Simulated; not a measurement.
# Run report: BaTiO3, geometry relaxation (part 1 of 3)

- system: BaTiO3 (Amm2, 5 atoms in the cell)
- method: DFT PBE, scalar-relativistic, plane waves, PAW, no spin polarisation

The structure derives from a Materials Project entry. Figures and captions count atoms from 1; the log counts them from 0 in places.

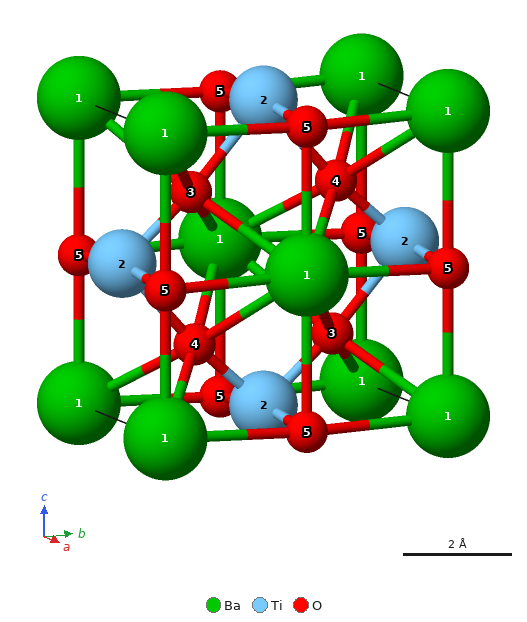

Fig. 1: The input geometry (ball-and-stick view of the cell 2 times as large as that of the calculation, set on its symmetry axes, seen slightly off an axis; atoms are numbered from 1 in the order of the input). An atom can appear more than once, as a periodic image.

### Key numbers

```json
{"quantity": "outcome", "value": "converged"}
{"quantity": "space group (tolerance 0.01 Å)", "value": "Amm2 (38)"}
{"quantity": "electrons treated", "value": "40"}
{"quantity": "free energy", "value": "−10159.6301 eV"}
{"quantity": "Fermi energy", "value": "10.903 eV"}
{"quantity": "gap on the k-point mesh", "value": "2.39 eV"}
{"quantity": "pressure", "value": "0.01 GPa"}
{"quantity": "final volume", "value": "66.96 Å³"}
{"quantity": "largest force (length of the vector) at the end", "value": "0.003 eV/Å"}
{"quantity": "final cell", "value": "a = 3.972 Å, b = 4.106 Å, c = 4.106 Å, α = 89.51°, β = 90.00°, γ = 90.00°"}
{"quantity": "hardware", "value": "1 thread of Arm Neoverse V1, 24 GiB of memory available, shared host"}
{"quantity": "wall time", "value": "4.2 min"}
{"quantity": "peak memory", "value": "0.44 GiB"}
```

### Input file
```yaml
crystal:
  lattice:
    - [3.98333387, 0.0, 0.0]
    - [0.0, 2.8625951084, 2.875339531]
    - [0.0, -2.8625951084, 2.875339531]
  atoms:
    - { symbol: Ba, position: [0.0, 0.00341385, 0.00341385] }
    - { symbol: Ti, position: [0.5, 0.51850382, 0.51850382] }
    - { symbol: O, position: [0.5, 0.97842567, 0.4913519] }
    - { symbol: O, position: [0.5, 0.4913519, 0.97842567] }
    - { symbol: O, position: [0.0, 0.48820476, 0.48820476] }
basis:
  ecutwfc: 420
kpoints:
  mp_grid: { grid: [8, 8, 8] }
hamiltonian:
  xc: pbe
scf:
  occupations: { method: gaussian, width: 0.02 }
output:
  forces: true
  stress: true
  eigenvalues: true
  write_density: true
  write_potential: true
  elf: true
  volumetric_format: npy
relax:
  adjacent_minimum: "off"
  f_tol: 0.005
  max_steps: 80
  cell: { stress_tol: 0.05 }
```

Launch command:
```bash
dft run input.yaml --threads 1 --pin off --max-ram 2560MiB --backend cpu --events-out ev --progress --plain --runs-dir out
```

### Output
```
Engine: dft, aarch64-unknown-linux-gnu
Pseudopotentials: kind: paw
Pseudopotential: Ba, paw, valence charge 10, recommended cutoff 420 eV (normal), Ba.paw
Pseudopotential: Ti, paw, valence charge 12, recommended cutoff 420 eV (normal), Ti.paw
Pseudopotential: O, paw, valence charge 6, recommended cutoff 420 eV (normal), O.paw
Functional definition: PBE
  parameter kappa = 0.804
  parameter beta = 0.06672455060314922
  exchange = pbe_x(kappa = kappa, mu = beta*pi^2/3)
  correlation = pbe_c(beta = beta)
Crystal: 5 atoms, lattice volume = 65.573 Å³
Basis set: ecut = 420 eV, 1301 PW (Γ), exchange–correlation on 54×60×60 points (8 copies of the dense FFT grid, shifted against one another)
Bands: 25, of which v1, the nominal top of the filled ones, is band 20 counted from 1 (19 counted from 0)
Symmetry: 4 space group operations
Space group: Amm2 (ITA 38), of the structure as read, at distance tolerance 4.0e-5 Å
k-points: 105 of 512 (time reversal used)
Non-local potential: Ba, projectors of the file, l = 0: 3, l = 1: 2, l = 2: 2, l = 3: 2
Non-local potential: Ti, projectors of the file, l = 0: 3, l = 1: 2, l = 2: 3, l = 3: 1
Non-local potential: O, projectors of the file, l = 0: 2, l = 1: 2, l = 2: 1
PAW form: soft (Blöchl's): semilocal exchange-correlation on the pseudo side does not see the compensation charge
PAW one-centre angular grid: Ba, 194 points (default); XC on 64 Gauss nodes
PAW one-centre angular grid: Ti, 590 points (default); XC on 64 Gauss nodes
PAW one-centre angular grid: O, 110 points (default); XC on 64 Gauss nodes
Initial density: superposition of atomic densities (neutral atoms: chi_scale 0, normalization atom), corrected by the library's trained network
Initial wavefunctions: pseudopotential atomic-orbital guess
Functional: x = pbe(κ = 0.804, μ = 0.2195149727645171), c = pbe(β = 0.06672455060314922)
SCF iter   1: F=—  HF=-10159.618617 eV  |F-HF|=—  |Δ(HF+E_count)|=         —  Δρ=1.53e-3  dr2=9.55e-4  ethr=1.77e-3  ⟨swp⟩=6.3  Hψ=13250  notcnv=0
preconditioner: auto → Resta (q_TF=auto, 2.513 Å⁻¹)  ε∞=5.7  [insulator: Δε(μ)=2.181 eV  Ē_g=11.993 eV  σ=0.020 eV  W_gap=1.00  n_scr=18 (ndim 8)  ℏωp=25.9 eV  f_vac=0.000  D(μ)=0.00/eV (n_scr^D=0)  ε∞_Penn≈5.7]
SCF iter   2: F=—  HF=-10159.619002 eV  |F-HF|=—  |Δ(HF+E_count)|=   3.85e-4  Δρ=7.51e-4  dr2=2.35e-4  ethr=2.39e-6  ⟨swp⟩=2.0  Hψ=5680  notcnv=0  defer=30
SCF iter   3: F=—  HF=-10159.619189 eV  |F-HF|=—  |Δ(HF+E_count)|=   1.86e-4  Δρ=1.10e-4  dr2=1.21e-5  ethr=5.88e-7  ⟨swp⟩=2.8  Hψ=3951  notcnv=0  defer=30
SCF iter   4: F=—  HF=-10159.619139 eV  |F-HF|=—  |Δ(HF+E_count)|=   4.97e-5  Δρ=4.35e-5  dr2=1.33e-6  ethr=3.03e-8  ⟨swp⟩=2.1  Hψ=4480  notcnv=0  defer=30
SCF iter   5: F=—  HF=-10159.619139 eV  |F-HF|=—  |Δ(HF+E_count)|=   8.59e-8  Δρ=1.43e-5  dr2=1.19e-7  ethr=3.34e-9  ⟨swp⟩=2.7  Hψ=4646  notcnv=0  defer=30
SCF iter   6: F=-10159.619139 eV  HF=-10159.619139 eV  |F-HF|=2.59e-9  |Δ(HF+E_count)|=   1.44e-8  Δρ=3.72e-6  dr2=5.35e-9  ethr=2.50e-10  ⟨swp⟩=11.7  Hψ=20497  notcnv=0
SCF 1 converged in 6 iterations: F = -10159.619139 eV  dr2 = 5.35e-9
  greatest PAW one-centre occupation: 0.999 electrons in one spin orbital (limit 2), on the Ti atom at site 1 (counted from 0), in its partial waves of l = 0
relax step   1: F+E_penalty+E_count = -10159.61913894 eV  Δ(F+E_penalty+E_count) = +0.000e0 eV  max|allowed force component| = 1.312e-1 eV/Å  Δτ_max = 0.0000 Å  P = +1.388 GPa  Ω = 65.573 Å³  (6 SCF iters, dr2 threshold 1.00e-7 eV, accepted)
Crystal: 5 atoms, lattice volume = 66.300 Å³
Basis set: ecut = 420 eV, 1325 PW (Γ), exchange–correlation on 54×60×60 points (8 copies of the dense FFT grid, shifted against one another)
Initial density: handed on by an earlier stage of this run
Initial wavefunctions: those handed on with the density
iter 1 solved again at ethr=7.37e-6 eV; its pass at ethr=3.10e-3 eV (dr2=2.95e-3 eV) is discarded
SCF iter   1: F=—  HF=-10159.620964 eV  |F-HF|=—  |Δ(HF+E_count)|=         —  Δρ=1.89e-3  dr2=3.16e-3  ethr=7.37e-6  ⟨swp⟩=2.2  Hψ=13734  notcnv=0
preconditioner: auto → Resta (q_TF=auto, 2.508 Å⁻¹)  ε∞=5.7  [insulator: Δε(μ)=2.184 eV  Ē_g=11.942 eV  σ=0.020 eV  W_gap=1.00  n_scr=18 (ndim 8)  ℏωp=25.8 eV  f_vac=0.000  D(μ)=0.00/eV (n_scr^D=0)  ε∞_Penn≈5.7]
SCF iter   2: F=—  HF=-10159.620340 eV  |F-HF|=—  |Δ(HF+E_count)|=   6.24e-4  Δρ=9.12e-4  dr2=9.31e-4  ethr=7.37e-6  ⟨swp⟩=2.0  Hψ=3888  notcnv=0
SCF iter   3: F=—  HF=-10159.620089 eV  |F-HF|=—  |Δ(HF+E_count)|=   2.51e-4  Δρ=2.63e-4  dr2=5.20e-5  ethr=2.33e-6  ⟨swp⟩=2.0  Hψ=3779  notcnv=0
SCF iter   4: F=—  HF=-10159.620018 eV  |F-HF|=—  |Δ(HF+E_count)|=   7.15e-5  Δρ=6.46e-5  dr2=2.18e-6  ethr=1.30e-7  ⟨swp⟩=2.0  Hψ=4686  notcnv=0
iter 5 did not close the SCF: its close was put off for the readings that it lacked (scf_convergence_deferred on its scf_iter line)
SCF iter   5: F=-10159.620019 eV  HF=-10159.620019 eV  |F-HF|=6.86e-8  |Δ(HF+E_count)|=   1.42e-6  Δρ=1.27e-5  dr2=5.72e-8  ethr=5.44e-9  ⟨swp⟩=2.0  Hψ=3938  notcnv=0
SCF iter   6: F=-10159.620019 eV  HF=-10159.620019 eV  |F-HF|=1.44e-9  |Δ(HF+E_count)|=   7.76e-8  Δρ=3.12e-6  dr2=4.72e-9  ethr=1.43e-10  ⟨swp⟩=6.8  Hψ=17917  notcnv=0
SCF 2 converged in 6 iterations: F = -10159.620019 eV  dr2 = 4.72e-9
relax step   2: F+E_penalty+E_count = -10159.62001918 eV  Δ(F+E_penalty+E_count) = -8.802e-4 eV  max|allowed force component| = 2.959e-1 eV/Å  Δτ_max = 0.0228 Å  P = -0.186 GPa  Ω = 66.300 Å³  energy of the carried Pulay correction = -2.411e-3 eV  (6 SCF iters, dr2 threshold 5.00e-7 eV, accepted)
Crystal: 5 atoms, lattice volume = 66.405 Å³
iter 1 solved again at ethr=2.93e-6 eV; its pass at ethr=3.10e-3 eV (dr2=1.17e-3 eV) is discarded
SCF iter   1: F=—  HF=-10159.621684 eV  |F-HF|=—  |Δ(HF+E_count)|=         —  Δρ=1.35e-3  dr2=1.27e-3  ethr=2.93e-6  ⟨swp⟩=2.2  Hψ=12293  notcnv=0
preconditioner: auto → Resta (q_TF=auto, 2.507 Å⁻¹)  ε∞=5.7  [insulator: Δε(μ)=2.208 eV  Ē_g=11.943 eV  σ=0.020 eV  W_gap=1.00  n_scr=18 (ndim 8)  ℏωp=25.8 eV  f_vac=0.000  D(μ)=0.00/eV (n_scr^D=0)  ε∞_Penn≈5.7]
SCF iter   2: F=—  HF=-10159.621415 eV  |F-HF|=—  |Δ(HF+E_count)|=   2.69e-4  Δρ=6.89e-4  dr2=3.55e-4  ethr=2.93e-6  ⟨swp⟩=2.0  Hψ=3835  notcnv=0
SCF iter   3: F=—  HF=-10159.621279 eV  |F-HF|=—  |Δ(HF+E_count)|=   1.36e-4  Δρ=7.86e-5  dr2=4.71e-6  ethr=8.89e-7  ⟨swp⟩=2.0  Hψ=3884  notcnv=0
iter 4 did not close the SCF: its close was put off for the readings that it lacked (scf_convergence_deferred on its scf_iter line)
SCF iter   4: F=-10159.621279 eV  HF=-10159.621279 eV  |F-HF|=5.02e-8  |Δ(HF+E_count)|=   4.51e-8  Δρ=2.88e-5  dr2=4.65e-7  ethr=1.18e-8  ⟨swp⟩=2.0  Hψ=4649  notcnv=0
iter 5 did not close the SCF: its close was put off for the readings that it lacked (scf_convergence_deferred on its scf_iter line)
SCF iter   5: F=-10159.621279 eV  HF=-10159.621279 eV  |F-HF|=6.77e-9  |Δ(HF+E_count)|=   7.82e-8  Δρ=6.88e-6  dr2=2.60e-8  ethr=1.16e-9  ⟨swp⟩=2.2  Hψ=4123  notcnv=0
SCF iter   6: F=-10159.621279 eV  HF=-10159.621279 eV  |F-HF|=1.20e-9  |Δ(HF+E_count)|=   1.53e-8  Δρ=2.61e-6  dr2=2.96e-9  ethr=6.51e-11  ⟨swp⟩=6.3  Hψ=17384  notcnv=0
SCF 3 converged in 6 iterations: F = -10159.621279 eV  dr2 = 2.96e-9
relax step   3: F+E_penalty+E_count = -10159.62127929 eV  Δ(F+E_penalty+E_count) = -1.260e-3 eV  max|allowed force component| = 1.779e-1 eV/Å  Δτ_max = 0.0117 Å  P = -0.431 GPa  Ω = 66.405 Å³  energy of the carried Pulay correction = -2.757e-3 eV  (6 SCF iters, dr2 threshold 5.00e-7 eV, accepted)
Crystal: 5 atoms, lattice volume = 66.421 Å³
Basis set: ecut = 420 eV, 1333 PW (Γ), exchange–correlation on 54×60×60 points (8 copies of the dense FFT grid, shifted against one another)
iter 1 solved again at ethr=6.02e-7 eV; its pass at ethr=3.10e-3 eV (dr2=2.41e-4 eV) is discarded
SCF iter   1: F=—  HF=-10159.622821 eV  |F-HF|=—  |Δ(HF+E_count)|=         —  Δρ=5.71e-4  dr2=2.44e-4  ethr=6.02e-7  ⟨swp⟩=2.3  Hψ=12511  notcnv=0
preconditioner: auto → Resta (q_TF=auto, 2.507 Å⁻¹)  ε∞=5.6  [insulator: Δε(μ)=2.231 eV  Ē_g=11.960 eV  σ=0.020 eV  W_gap=1.00  n_scr=18 (ndim 8)  ℏωp=25.8 eV  f_vac=0.000  D(μ)=0.00/eV (n_scr^D=0)  ε∞_Penn≈5.6]
SCF iter   2: F=—  HF=-10159.622751 eV  |F-HF|=—  |Δ(HF+E_count)|=   6.99e-5  Δρ=3.16e-4  dr2=8.30e-5  ethr=6.02e-7  ⟨swp⟩=1.0  Hψ=2625  notcnv=0
SCF iter   3: F=—  HF=-10159.622736 eV  |F-HF|=—  |Δ(HF+E_count)|=   1.57e-5  Δρ=4.87e-5  dr2=1.65e-6  ethr=2.07e-7  ⟨swp⟩=1.9  Hψ=3976  notcnv=0
iter 4 did not close the SCF: its close was put off for the readings that it lacked (scf_convergence_deferred on its scf_iter line)
SCF iter   4: F=-10159.622735 eV  HF=-10159.622735 eV  |F-HF|=2.19e-8  |Δ(HF+E_count)|=   3.40e-7  Δρ=1.30e-5  dr2=8.41e-8  ethr=4.12e-9  ⟨swp⟩=2.0  Hψ=4441  notcnv=0
iter 5 did not close the SCF: its close was put off for the readings that it lacked (scf_convergence_deferred on its scf_iter line)
SCF iter   5: F=-10159.622735 eV  HF=-10159.622735 eV  |F-HF|=6.73e-11  |Δ(HF+E_count)|=   3.89e-8  Δρ=3.32e-6  dr2=7.11e-9  ethr=2.10e-10  ⟨swp⟩=2.5  Hψ=4686  notcnv=0
SCF iter   6: F=-10159.622735 eV  HF=-10159.622735 eV  |F-HF|=1.53e-10  |Δ(HF+E_count)|=   1.92e-9  Δρ=1.01e-6  dr2=5.14e-10  ethr=1.78e-11  ⟨swp⟩=6.2  Hψ=15996  notcnv=0
SCF 4 converged in 6 iterations: F = -10159.622735 eV  dr2 = 5.14e-10
relax step   4: F+E_penalty+E_count = -10159.62273543 eV  Δ(F+E_penalty+E_count) = -1.456e-3 eV  max|allowed force component| = 1.575e-1 eV/Å  Δτ_max = 0.0035 Å  P = -0.263 GPa  Ω = 66.421 Å³  energy of the carried Pulay correction = -2.810e-3 eV  (6 SCF iters, dr2 threshold 5.00e-7 eV, accepted)
Crystal: 5 atoms, lattice volume = 66.771 Å³
iter 1 solved again at ethr=2.41e-5 eV; its pass at ethr=3.10e-3 eV (dr2=9.65e-3 eV) is discarded
SCF iter   1: F=—  HF=-10159.627003 eV  |F-HF|=—  |Δ(HF+E_count)|=         —  Δρ=3.58e-3  dr2=9.63e-3  ethr=2.41e-5  ⟨swp⟩=1.4  Hψ=13663  notcnv=0
preconditioner: auto → Resta (q_TF=auto, 2.505 Å⁻¹)  ε∞=5.6  [insulator: Δε(μ)=2.321 eV  Ē_g=11.995 eV  σ=0.020 eV  W_gap=1.00  n_scr=18 (ndim 8)  ℏωp=25.7 eV  f_vac=0.000  D(μ)=0.00/eV (n_scr^D=0)  ε∞_Penn≈5.6]
SCF iter   2: F=—  HF=-10159.625673 eV  |F-HF|=—  |Δ(HF+E_count)|=   1.33e-3  Δρ=1.95e-3  dr2=3.12e-3  ethr=2.41e-5  ⟨swp⟩=2.0  Hψ=3152  notcnv=0
SCF iter   3: F=—  HF=-10159.625080 eV  |F-HF|=—  |Δ(HF+E_count)|=   5.93e-4  Δρ=2.19e-4  dr2=4.01e-5  ethr=7.80e-6  ⟨swp⟩=2.8  Hψ=4926  notcnv=0
SCF iter   4: F=—  HF=-10159.625037 eV  |F-HF|=—  |Δ(HF+E_count)|=   4.22e-5  Δρ=8.26e-5  dr2=3.73e-6  ethr=1.00e-7  ⟨swp⟩=2.0  Hψ=4497  notcnv=0
iter 5 did not close the SCF: its close was put off for the readings that it lacked (scf_convergence_deferred on its scf_iter line)
SCF iter   5: F=-10159.625038 eV  HF=-10159.625038 eV  |F-HF|=1.14e-8  |Δ(HF+E_count)|=   7.25e-7  Δρ=1.79e-5  dr2=1.88e-7  ethr=9.33e-9  ⟨swp⟩=2.3  Hψ=4356  notcnv=0
SCF iter   6: F=-10159.625038 eV  HF=-10159.625038 eV  |F-HF|=1.80e-9  |Δ(HF+E_count)|=   6.16e-8  Δρ=4.95e-6  dr2=1.31e-8  ethr=4.71e-10  ⟨swp⟩=7.4  Hψ=18173  notcnv=0
SCF 5 converged in 6 iterations: F = -10159.625038 eV  dr2 = 1.31e-8
relax step   5: F+E_penalty+E_count = -10159.62503823 eV  Δ(F+E_penalty+E_count) = -2.303e-3 eV  max|allowed force component| = 4.068e-2 eV/Å  Δτ_max = 0.0189 Å  P = +0.173 GPa  Ω = 66.771 Å³  energy of the carried Pulay correction = -3.960e-3 eV  (6 SCF iters, dr2 threshold 5.00e-7 eV, accepted)
Crystal: 5 atoms, lattice volume = 66.824 Å³
iter 1 solved again at ethr=1.39e-7 eV; its pass at ethr=3.10e-3 eV (dr2=5.54e-5 eV) is discarded
SCF iter   1: F=—  HF=-10159.625155 eV  |F-HF|=—  |Δ(HF+E_count)|=         —  Δρ=2.80e-4  dr2=6.00e-5  ethr=1.39e-7  ⟨swp⟩=2.5  Hψ=12813  notcnv=0
preconditioner: auto → Resta (q_TF=auto, 2.505 Å⁻¹)  ε∞=5.5  [insulator: Δε(μ)=2.377 eV  Ē_g=12.048 eV  σ=0.020 eV  W_gap=1.00  n_scr=18 (ndim 8)  ℏωp=25.7 eV  f_vac=0.000  D(μ)=0.00/eV (n_scr^D=0)  ε∞_Penn≈5.5]
SCF iter   2: F=—  HF=-10159.625117 eV  |F-HF|=—  |Δ(HF+E_count)|=   3.85e-5  Δρ=1.59e-4  dr2=2.24e-5  ethr=1.39e-7  ⟨swp⟩=2.0  Hψ=4445  notcnv=0
SCF iter   3: F=—  HF=-10159.625111 eV  |F-HF|=—  |Δ(HF+E_count)|=   5.66e-6  Δρ=3.06e-5  dr2=5.04e-7  ethr=5.60e-8  ⟨swp⟩=2.0  Hψ=3844  notcnv=0
iter 4 did not close the SCF: its close was put off for the readings that it lacked (scf_convergence_deferred on its scf_iter line)
SCF iter   4: F=-10159.625111 eV  HF=-10159.625111 eV  |F-HF|=3.94e-8  |Δ(HF+E_count)|=   1.68e-8  Δρ=1.12e-5  dr2=4.99e-8  ethr=1.26e-9  ⟨swp⟩=2.1  Hψ=4629  notcnv=0
iter 5 did not close the SCF: its close was put off for the readings that it lacked (scf_convergence_deferred on its scf_iter line)
SCF iter   5: F=-10159.625111 eV  HF=-10159.625111 eV  |F-HF|=1.34e-9  |Δ(HF+E_count)|=   4.83e-8  Δρ=1.99e-6  dr2=1.69e-9  ethr=1.25e-10  ⟨swp⟩=2.0  Hψ=4173  notcnv=0
SCF iter   6: F=-10159.625111 eV  HF=-10159.625111 eV  |F-HF|=1.15e-10  |Δ(HF+E_count)|=   1.71e-9  Δρ=5.99e-7  dr2=1.58e-10  ethr=4.22e-12  ⟨swp⟩=6.1  Hψ=15947  notcnv=0
SCF 6 converged in 6 iterations: F = -10159.625111 eV  dr2 = 1.58e-10
relax step   6: F+E_penalty+E_count = -10159.62511124 eV  Δ(F+E_penalty+E_count) = -7.301e-5 eV  max|allowed force component| = 1.658e-2 eV/Å  Δτ_max = 0.0049 Å  P = +0.056 GPa  Ω = 66.824 Å³  energy of the carried Pulay correction = -4.134e-3 eV  (6 SCF iters, dr2 threshold 1.49e-7 eV, accepted)
Crystal: 5 atoms, lattice volume = 66.840 Å³
iter 1 solved again at ethr=5.64e-7 eV; its pass at ethr=3.10e-3 eV (dr2=2.25e-4 eV) is discarded
SCF iter   1: F=—  HF=-10159.625048 eV  |F-HF|=—  |Δ(HF+E_count)|=         —  Δρ=5.52e-4  dr2=2.30e-4  ethr=5.64e-7  ⟨swp⟩=1.0  Hψ=11095  notcnv=0
preconditioner: auto → Resta (q_TF=auto, 2.505 Å⁻¹)  ε∞=5.6  [insulator: Δε(μ)=2.362 eV  Ē_g=12.037 eV  σ=0.020 eV  W_gap=1.00  n_scr=18 (ndim 8)  ℏωp=25.7 eV  f_vac=0.000  D(μ)=0.00/eV (n_scr^D=0)  ε∞_Penn≈5.6]
SCF iter   2: F=—  HF=-10159.625010 eV  |F-HF|=—  |Δ(HF+E_count)|=   3.83e-5  Δρ=2.98e-4  dr2=7.53e-5  ethr=5.64e-7  ⟨swp⟩=1.0  Hψ=2625  notcnv=0
SCF iter   3: F=—  HF=-10159.624969 eV  |F-HF|=—  |Δ(HF+E_count)|=   4.09e-5  Δρ=3.98e-5  dr2=1.11e-6  ethr=1.88e-7  ⟨swp⟩=2.6  Hψ=4368  notcnv=0
SCF iter   4: F=—  HF=-10159.624966 eV  |F-HF|=—  |Δ(HF+E_count)|=   3.08e-6  Δρ=1.51e-5  dr2=1.39e-7  ethr=2.79e-9  ⟨swp⟩=2.0  Hψ=4676  notcnv=0
iter 5 did not close the SCF: its close was put off for the readings that it lacked (scf_convergence_deferred on its scf_iter line)
SCF iter   5: F=-10159.624966 eV  HF=-10159.624966 eV  |F-HF|=2.86e-9  |Δ(HF+E_count)|=   1.88e-8  Δρ=3.36e-6  dr2=1.04e-8  ethr=3.48e-10  ⟨swp⟩=2.6  Hψ=4487  notcnv=0
SCF iter   6: F=-10159.624966 eV  HF=-10159.624966 eV  |F-HF|=1.20e-10  |Δ(HF+E_count)|=  1.44e-10  Δρ=1.04e-6  dr2=8.83e-10  ethr=2.60e-11  ⟨swp⟩=6.3  Hψ=16387  notcnv=0
SCF 7 converged in 6 iterations: F = -10159.624966 eV  dr2 = 8.83e-10
relax step   7: F+E_penalty+E_count = -10159.62496580 eV  Δ(F+E_penalty+E_count) = +1.454e-4 eV  max|allowed force component| = 4.791e-2 eV/Å  Δτ_max = 0.0028 Å  P = -0.175 GPa  Ω = 66.840 Å³  energy of the carried Pulay correction = -4.187e-3 eV  (6 SCF iters, dr2 threshold 4.51e-8 eV, rejected (line search))
Crystal: 5 atoms, lattice volume = 66.828 Å³
iter 1 solved again at ethr=3.48e-7 eV; its pass at ethr=3.10e-3 eV (dr2=1.39e-4 eV) is discarded
SCF iter   1: F=—  HF=-10159.625197 eV  |F-HF|=—  |Δ(HF+E_count)|=         —  Δρ=4.55e-4  dr2=1.41e-4  ethr=3.48e-7  ⟨swp⟩=1.0  Hψ=11080  notcnv=0
preconditioner: auto → Resta (q_TF=auto, 2.505 Å⁻¹)  ε∞=5.6  [insulator: Δε(μ)=2.369 eV  Ē_g=12.038 eV  σ=0.020 eV  W_gap=1.00  n_scr=18 (ndim 8)  ℏωp=25.7 eV  f_vac=0.000  D(μ)=0.00/eV (n_scr^D=0)  ε∞_Penn≈5.6]
SCF iter   2: F=—  HF=-10159.625173 eV  |F-HF|=—  |Δ(HF+E_count)|=   2.39e-5  Δρ=2.44e-4  dr2=4.53e-5  ethr=3.48e-7  ⟨swp⟩=1.0  Hψ=2625  notcnv=0
SCF iter   3: F=—  HF=-10159.625139 eV  |F-HF|=—  |Δ(HF+E_count)|=   3.43e-5  Δρ=3.53e-5  dr2=9.02e-7  ethr=1.13e-7  ⟨swp⟩=2.8  Hψ=4568  notcnv=0
SCF iter   4: F=—  HF=-10159.625139 eV  |F-HF|=—  |Δ(HF+E_count)|=   4.10e-7  Δρ=1.27e-5  dr2=8.69e-8  ethr=2.26e-9  ⟨swp⟩=2.0  Hψ=4484  notcnv=0
SCF iter   5: F=—  HF=-10159.625139 eV  |F-HF|=—  |Δ(HF+E_count)|=   1.80e-8  Δρ=2.60e-6  dr2=4.60e-9  ethr=2.17e-10  ⟨swp⟩=2.6  Hψ=4648  notcnv=0
SCF iter   6: F=—  HF=-10159.625139 eV  |F-HF|=—  |Δ(HF+E_count)|=  1.91e-10  Δρ=7.36e-7  dr2=4.64e-10  ethr=1.15e-11  ⟨swp⟩=2.0  Hψ=4412  notcnv=0
SCF iter   7: F=-10159.625139 eV  HF=-10159.625139 eV  |F-HF|=5.46e-12  |Δ(HF+E_count)|=  9.64e-11  Δρ=2.18e-7  dr2=3.25e-11  ethr=1.00e-12  ⟨swp⟩=7.2  Hψ=13837  notcnv=0
SCF 8 converged in 7 iterations: F = -10159.625139 eV  dr2 = 3.25e-11
```
